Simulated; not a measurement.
# HfC (Fm-3m): optical mode 1 T1u, singlet against strain, fitted and tested on a withheld row

The database entry behind the starting cell differs from later determinations by our own check (about 0.2 % long), so it need not match the best structure at ambient conditions.

System: HfC (Fm-3m), 1 C and 1 Hf in the cell. From the study “HfC (Fm-3m) under biaxial strain in the (111) plane”.

Method: DFT LDA, scalar-relativistic, plane waves, PAW; PAW set soft_1. Settings shared by all rows: cutoff 420 eV. These are harmonic frequencies at zero temperature: anharmonic shifts, linewidths and thermal expansion are left out. Spin-orbit coupling is left out, which can matter for the heavy elements here. The PAW files were made for PBE; the program adapts parts of them to the functional of the run, but their partial waves stay those of PBE, an approximation that was not tested in this session. Only the zone centre was solved, so an instability at another wavevector cannot show here.

Optical modes are counted from below at rest and tracked from member to member by their patterns, and modes that stay within 0.3 cm⁻¹ of each other stand once; labels, where given, are those at rest; the edges not held and the atoms are relaxed in each cell; all runs use 16×16×16 k points and Methfessel-Paxton smearing of 0.2 eV.

Computed values, one withheld:

```
strain (%)  optical mode 1 T1u, singlet (cm⁻¹)
        -4                               548.0
        -3                               532.3
        -2                               511.4
        -1                               487.7
         0                               462.3
         1                               437.4
         2                               414.8
         3                                   ?
         4                               373.5
```

What optical mode 1 T1u, singlet should the row at strain = 3 % hold? Fit a suitable law to the other rows.

**Law.** A mode that keeps its pattern shifts smoothly with strain, linearly at first; a cubic holds the slope and its change. In symbols, ω = c0 + c1 x + c2 x² + c3 x³, x in %, with optical mode 1 T1u, singlet in cm⁻¹.

**Fit.** Least squares on 8 rows gives c0 = 462.951, c1 = -25.165, c2 = -0.11919 and c3 = 0.20836.

```
strain (%)  computed     fit  computed − fit
        -4     548.0  548.37           -0.37
        -3     532.3  531.75            0.55
        -2     511.4  511.14            0.26
        -1     487.7  487.79           -0.09
         0     462.3  462.95           -0.65
         1     437.4  437.88           -0.48
         2     414.8  413.81            0.99
         4     373.5  373.72           -0.22
```

At zero strain the mode shifts by -25.2 cm⁻¹, or -5.44 %, for each percent of strain.

**Prediction.** At strain = 3 % the law predicts 392.01 cm⁻¹. The computed value is 394.0 cm⁻¹, 1.99 above the prediction (0.5 % of it). The row lies between fitted rows, so this is an interpolation. The miss is 3.8 times the rms residual of the fit, 0.52.

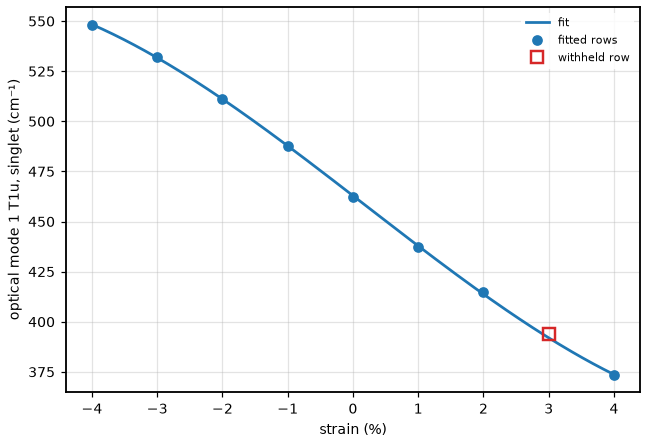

The rows, the fitted law and the withheld row.

Measured cost of this study's runs, whether or not they are used above (LDA, HfC, 2 atoms, cutoff 420 eV), all on 4 threads of Arm Neoverse V1, shared host:

| run | k-mesh | runs | wall time |
| --- | --- | --- | --- |
| cell relaxation | 8×8×8 | 1 | 2.1 s |
| cell relaxation | 16×16×16 | 10 | 3.2 to 25 s each |
| DFPT phonons | 16×16×16 | 9 | 16 to 46 s each |

[Logs are printed without paths, hosts, clocks, repeated set-up lines and the standing remarks that a program may print on its own settings, such as how far it seeks lower states.]

[Hosts, paths, dates, database ids (printed as entryN), source tags and the programs' standing remarks are cut or masked in the printed files.]
